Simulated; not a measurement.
**Run report: TiSi₂, single-point calculation**

System: TiSi₂ (Cmcm, 12 atoms in the cell).
Method: DFT, PBEsol, plane waves, PAW, Ueff = 2 eV on Ti d, no spin polarisation.

The structure derives from a Materials Project entry.

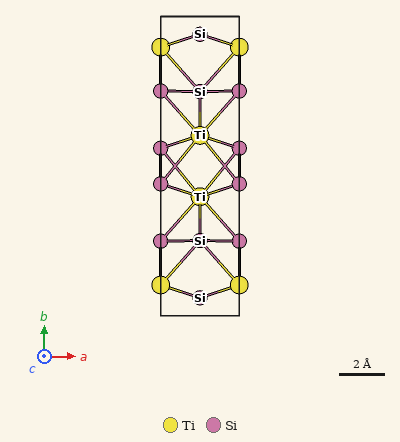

Fig. 1: The input geometry (ball-and-stick view of the cell of the calculation, along the c axis). Near neighbours in the crystal (not all of them lie inside the picture): Ti has 10 Si at 2.58 to 2.77 Å; Si has 2 Si at 2.41 Å and 6 Ti at 2.58 to 2.77 Å; Si has 4 Si at 2.52 Å and 4 Ti at 2.64 to 2.66 Å.

### The input
```yaml
crystal:
  lattice:
    - [3.494274063, 0.0, 0.0]
    - [0.0, 13.3027370024, 0.0]
    - [0.0, 0.0, 3.626727485]
  atoms:
    - { symbol: Ti, position: [0.5, 0.6023924578, 0.75] }
    - { symbol: Ti, position: [0.0, 0.8976075422, 0.25] }
    - { symbol: Ti, position: [0.0, 0.1023924578, 0.75] }
    - { symbol: Ti, position: [0.5, 0.3976075422, 0.25] }
    - { symbol: Si, position: [0.5, 0.9404183029, 0.75] }
    - { symbol: Si, position: [0.0, 0.5595816971, 0.25] }
    - { symbol: Si, position: [0.0, 0.7509289122, 0.75] }
    - { symbol: Si, position: [0.5, 0.7490710878, 0.25] }
    - { symbol: Si, position: [0.0, 0.4404183029, 0.75] }
    - { symbol: Si, position: [0.5, 0.0595816971, 0.25] }
    - { symbol: Si, position: [0.5, 0.2509289122, 0.75] }
    - { symbol: Si, position: [0.0, 0.2490710878, 0.25] }
basis:
  ecutwfc: 420
kpoints:
  mp_grid: { grid: [10, 4, 10] }
hamiltonian:
  xc: pbesol
  hubbard: { sites: [{ species: Ti, l: d, u_eff: 2.0 }], double_counting: fll }
scf:
  occupations: { method: gaussian, width: 0.1 }
  mixing: { algorithm: anderson, beta: 0.7 }
output:
  forces: true
  eigenvalues: true
  stress: true
```

Command:
```bash
dft run input.yaml --threads 1 --pin off --max-ram 2560MiB --backend cpu --events-out ev --progress --plain --runs-dir out
```

### Log
```
Ti: projections on atomic orbitals take those of the free atom [Ne] 3s2 3p6 3d2 4s2, of charge +0.00 (hamiltonian.pseudopotentials.projection_atoms); the dataset's partial waves leave at most 4.1e-7 of an orbital's norm unspanned inside its sphere
Si: projections on atomic orbitals take those of the free atom [Ne] 3s2 3p2, of charge +0.00 (hamiltonian.pseudopotentials.projection_atoms); the dataset's partial waves leave at most 6.1e-8 of an orbital's norm unspanned inside its sphere
Engine: dft, x86_64-unknown-linux-gnu
Pseudopotentials: kind: paw
Pseudopotential: Ti, paw, valence charge 12, recommended cutoff 420 eV (normal), Ti.paw
Pseudopotential: Si, paw, valence charge 4, recommended cutoff 420 eV (normal), Si.paw
Functional definition: PBEsol
  exchange = pbesol_x
  correlation = pbesol_c
Crystal: 12 atoms, lattice volume = 168.583 Å³
Basis set: ecut = 420 eV, 3259 PW (Γ), exchange–correlation on 48×180×50 points (8 copies of the dense FFT grid, shifted against one another)
Bands: 52, of which v1, the nominal top of the filled ones, is band 40 counted from 1 (39 counted from 0)
Symmetry: 16 space group operations
Space group: Cmcm (ITA 63), of the structure as read, at distance tolerance 5.5e-5 Å
k-points: 108 of 400
Non-local potential: Ti, projectors of the file, l = 0: 3, l = 1: 2, l = 2: 3, l = 3: 1
Non-local potential: Si, projectors of the file, l = 0: 2, l = 1: 2, l = 2: 2
PAW form: soft (Blöchl's): semilocal exchange-correlation on the pseudo side does not see the compensation charge
PAW frozen core: Ti, regenerated for the run's functional, and the local potential with it (the file was generated under x = pbe(κ = 0.804, μ = 0.2195149727645171), c = pbe(β = 0.06672455060314922))
PAW frozen core: Si, regenerated for the run's functional, and the local potential with it (the file was generated under x = pbe(κ = 0.804, μ = 0.2195149727645171), c = pbe(β = 0.06672455060314922))
PAW one-centre angular grid: Ti, 590 points (default); XC on 64 Gauss nodes
PAW one-centre angular grid: Si, 110 points (default); XC on 64 Gauss nodes
Initial density: superposition of atomic densities (chi_scale 0.1, normalization cell, long waves of neutral atoms under a Hubbard term (reshape's long-wave potential 0.03 eV rms, cloud 2.71 Å wide))
Initial wavefunctions: pseudopotential atomic-orbital guess
Functional: x = pbesol(κ = 0.804, μ = 0.12345679012345678), c = pbesol(β = 0.046)
SCF iter   1: F=—  HF=-14867.147351 eV  |F-HF|=—  |Δ(HF+E_count)|=         —  Δρ=3.70e-2  dr2=3.03e0  ethr=3.10e-3  ⟨swp⟩=7.1  Hψ=25171  notcnv=0
preconditioner: auto → Kerker (q_TF=auto, 2.410 Å⁻¹)  [metal: Δε(μ)=0.003 eV  Ē_g=6.594 eV  σ=0.100 eV  W_gap=0.02  n_scr=38 (ndim 8)  ℏωp=19.8 eV  f_vac=0.000  D(μ)=3.24/eV (n_scr^D=18)]
SCF iter   2: F=—  HF=-14867.149329 eV  |F-HF|=—  |Δ(HF+E_count)|=   1.98e-3  Δρ=2.22e-2  dr2=1.82e0  ethr=3.10e-3  ⟨swp⟩=3.3  Hψ=10059  notcnv=0  defer=495  κ⁻¹=1.0e0(r=1)
SCF iter   3: F=—  HF=-14866.970160 eV  |F-HF|=—  |Δ(HF+E_count)|=   1.79e-1  Δρ=1.18e-2  dr2=2.84e-1  ethr=2.28e-3  ⟨swp⟩=2.7  Hψ=7636  notcnv=0  defer=497  κ⁻¹=3.9e-1(r=2)
SCF iter   4: F=—  HF=-14866.874903 eV  |F-HF|=—  |Δ(HF+E_count)|=   9.53e-2  Δρ=2.07e-3  dr2=7.81e-3  ethr=3.55e-4  ⟨swp⟩=2.7  Hψ=9822  notcnv=0  defer=493  κ⁻¹=3.1e-3(r=3)
SCF iter   5: F=—  HF=-14866.878277 eV  |F-HF|=—  |Δ(HF+E_count)|=   3.37e-3  Δρ=7.68e-4  dr2=1.43e-3  ethr=9.76e-6  ⟨swp⟩=2.7  Hψ=9519  notcnv=0  defer=487  κ⁻¹=6.0e-5(r=4)
SCF iter   6: F=—  HF=-14866.878048 eV  |F-HF|=—  |Δ(HF+E_count)|=   2.30e-4  Δρ=2.55e-4  dr2=1.70e-4  ethr=1.78e-6  ⟨swp⟩=2.0  Hψ=6969  notcnv=0  defer=487  κ⁻¹=3.0e-6(r=5)
SCF iter   7: F=—  HF=-14866.878023 eV  |F-HF|=—  |Δ(HF+E_count)|=   2.49e-5  Δρ=6.57e-5  dr2=1.07e-5  ethr=2.12e-7  ⟨swp⟩=2.0  Hψ=6332  notcnv=0  defer=487  κ⁻¹=6.0e-7(r=6)
SCF iter   8: F=—  HF=-14866.878023 eV  |F-HF|=—  |Δ(HF+E_count)|=   3.17e-7  Δρ=1.57e-5  dr2=4.77e-7  ethr=1.33e-8  ⟨swp⟩=2.1  Hψ=6971  notcnv=0  defer=489  κ⁻¹=1.0e-8(r=7)
SCF iter   9: F=-14866.878023 eV  HF=-14866.878023 eV  |F-HF|=6.54e-9  |Δ(HF+E_count)|=   2.18e-8  Δρ=2.02e-6  dr2=9.02e-9  ethr=1.25e-10  ⟨swp⟩=11.9  Hψ=25106  notcnv=0
SCF 1 converged in 9 iterations: F = -14866.878023 eV  dr2 = 9.02e-9
  greatest PAW one-centre occupation: 0.999 electrons in one spin orbital (limit 2), on the Ti atom at site 3 (counted from 0), in its partial waves of l = 0
SCF converged after 9 iterations
Stability not checked: this state was not tested for a lower state beside it, because the mixer in use, unlike msr1, does not test its closes by its own steps (another_mixer; see scf.mixing.algorithm and scf.lower_state_search)
Free energy (F): -14866.878023 eV
Harris-Foulkes:  -14866.878023 eV  (|F-HF|=6.54e-9)
Internal energy: -14866.861350 eV  (E = F + TS)
E sigma→0 (E₀):  -14866.869686 eV
Entropy (-TS):   -0.016673 eV (-1.389 meV/atom)
Fermi energy:    13.123949 eV
--- Per-component energies (eV) ---
  E_band       = -440.775185
  E_kinetic    = 1441.309079
  E_local      = -4113.425182  (includes V_loc(G=0)·N_el)
  E_nonlocal   = 241.383025
  E_hartree    = 1786.121229
  E_xc         = -841.726195
  E_vxc        = -883.718431  (∫ρ·V_xc dr)
  E_hubbard    = 8.608871  (on-site DFT+U / exact-exchange correction)
  E_vhub       = 4.311814  (the Hubbard potential's part of the band-sum identity)
  E_paw        = -8081.818977  (= ΣΔE_a)
  E_vpaw       = -702.885290  (= ΣTr[D̂ρ^β])
  E_aug_tail   = 0.000516  (compensation charges beyond the density's cutoff)
  E_ewald      = -5308.123738
  E_core_change = 0.810023  (= ΣΔE_core)
  E_smearing   = -0.016673  (= −TS)
  E_closure    = -0.000000  (closes the sum)
  Σ components = -14866.878023   (vs F -14866.878023, Δ=0.00e0)
--- Forces (eV/Å), atoms counted from 1 ---
  atom   1  Ti     0.00000000    -0.01144696     0.00000000
  atom   2  Ti    -0.00000000     0.01144696    -0.00000000
  atom   3  Ti     0.00000000    -0.01144696     0.00000000
  atom   4  Ti    -0.00000000     0.01144696    -0.00000000
  atom   5  Si     0.00000000    -0.02799596     0.00000000
  atom   6  Si    -0.00000000     0.02799596     0.00000000
  atom   7  Si     0.00000000    -0.00712911     0.00000000
  atom   8  Si    -0.00000000     0.00712911     0.00000000
  atom   9  Si     0.00000000    -0.02799596     0.00000000
  atom  10  Si    -0.00000000     0.02799596     0.00000000
  atom  11  Si     0.00000000    -0.00712911     0.00000000
  atom  12  Si    -0.00000000     0.00712911     0.00000000
  max |Σ_I F_I| component: 6.51e-18 eV/Å
--- Stress (GPa, compression-positive) ---
        1.815328      -0.000000      -0.000000
       -0.000000       1.550129       0.000000
       -0.000000       0.000000      -3.807693
  P = ⅓ Tr σ = -0.1474 GPa (-1.474 kbar)
--- Band table (eV; the first three rows and the last of 108) ---
  k-point 0: bands = ["-43.7596", "-43.7594", "-43.7485", "-43.7482", "-20.2143", "-20.2078", "-20.1997", "-20.1991", "-20.1683", "-20.1676", "-20.1468", "-20.1462", "-20.1316", "-20.1311", "-20.1245", "-20.1178", "-0.0585", "0.5069", "1.0503", "2.3468", "4.4565", "6.6648", "7.6655", "9.6708", "9.7326", "9.7646", "10.0165", "10.2802", "10.2901", "10.3303", "10.3455", "10.6518", "10.6614", "11.1476", "11.1967", "11.2480", "11.2821", "12.0324", "13.4065", "13.4886", "13.6562", "13.7030", "13.7822", "13.8708", "13.9617", "13.9721", "14.4022", "14.5099", "14.6222", "15.2015", "15.3501", "15.4259"]
  k-point 1: bands = ["-43.7591", "-43.7588", "-43.7485", "-43.7483", "-20.2141", "-20.2090", "-20.2054", "-20.2052", "-20.1710", "-20.1705", "-20.1459", "-20.1454", "-20.1316", "-20.1310", "-20.1242", "-20.1183", "0.0569", "0.6155", "1.1635", "2.4435", "4.5556", "6.6989", "7.6313", "8.3479", "8.7119", "9.3398", "9.3835", "10.4026", "10.4142", "10.5873", "10.6342", "11.0354", "11.1258", "11.2305", "11.2346", "11.2909", "11.4580", "12.4380", "12.9915", "13.2837", "13.6143", "13.6400", "13.8115", "13.8646", "14.0746", "14.1278", "14.3100", "14.8622", "14.8719", "15.0598", "15.2632", "15.3850"]
  k-point 2: bands = ["-43.7575", "-43.7573", "-43.7485", "-43.7484", "-20.2203", "-20.2197", "-20.2173", "-20.2161", "-20.1754", "-20.1719", "-20.1437", "-20.1432", "-20.1314", "-20.1310", "-20.1250", "-20.1207", "0.4003", "0.9392", "1.4996", "2.7325", "4.8043", "6.6086", "6.8442", "6.9436", "8.1785", "8.2856", "8.4164", "10.2169", "10.5527", "10.6569", "10.9343", "11.0577", "11.1354", "11.3471", "11.4352", "11.4794", "12.1706", "12.3548", "12.9142", "12.9671", "13.4281", "13.6015", "13.6250", "13.7766", "14.0281", "14.3585", "14.5620", "14.7962", "15.3415", "15.3725", "15.3776", "15.5651"]
  k-point 107: bands = ["-43.7462", "-43.7462", "-43.7462", "-43.7462", "-20.2397", "-20.2397", "-20.2397", "-20.2397", "-20.2106", "-20.2106", "-20.2106", "-20.2106", "-20.1378", "-20.1378", "-20.1378", "-20.1378", "4.3364", "4.3364", "4.3364", "4.3364", "5.4432", "5.4432", "5.4432", "5.4432", "6.7907", "6.7907", "6.7907", "6.7907", "8.9120", "8.9120", "8.9120", "8.9120", "9.9654", "9.9654", "9.9654", "9.9654", "10.6453", "10.6453", "10.6453", "10.6453", "14.9114", "14.9114", "14.9114", "14.9114", "15.2446", "15.2446", "15.2446", "15.2446", "15.6267", "15.6267", "15.6267", "15.6267"]
Occupation matrices written to [file]
```

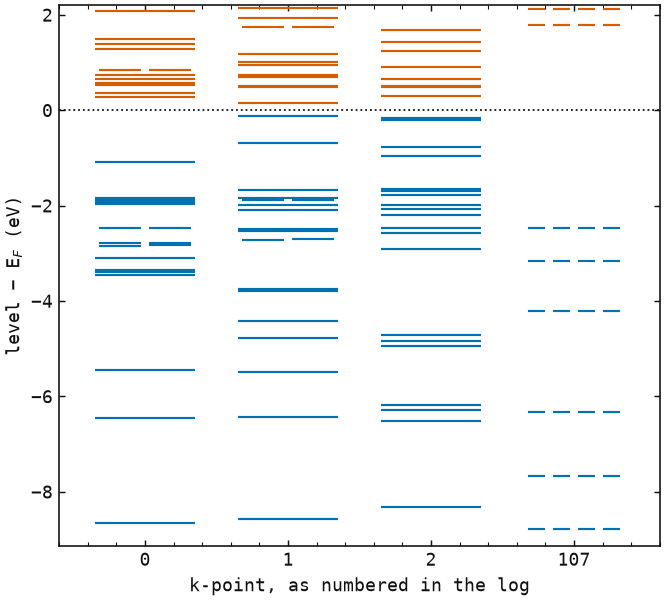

Fig. 2: Kohn–Sham levels near the Fermi level (dotted) at the few k-points that the log prints; levels within 0.02 eV of each other stand side by side. The system is metallic on the full mesh.

### Key numbers

| quantity | value |
| --- | --- |
| outcome | converged |
| space group (tolerance 0.01 Å) | Cmcm (63) |
| electrons treated | 80 |
| free energy | −14866.8780 eV |
| Fermi energy | 13.124 eV |
| gap on the k-point mesh | none (metallic) |
| pressure | −0.15 GPa |
| largest force (length of the vector) | 0.028 eV/Å |
| hardware | 1 thread of Intel Xeon (Granite Rapids), 192 GiB of memory available, shared host |
| wall time | 51 s |
| peak memory | 1.7 GiB |

### Remarks

Settings chosen away from the usual ones: hamiltonian.hubbard set to {"sites": [{"species": "Ti", "l": "d", "u_eff": 2.0}], "double_counting": "fll"}; scf.mixing.algorithm set to anderson; scf.mixing.beta set to 0.7.
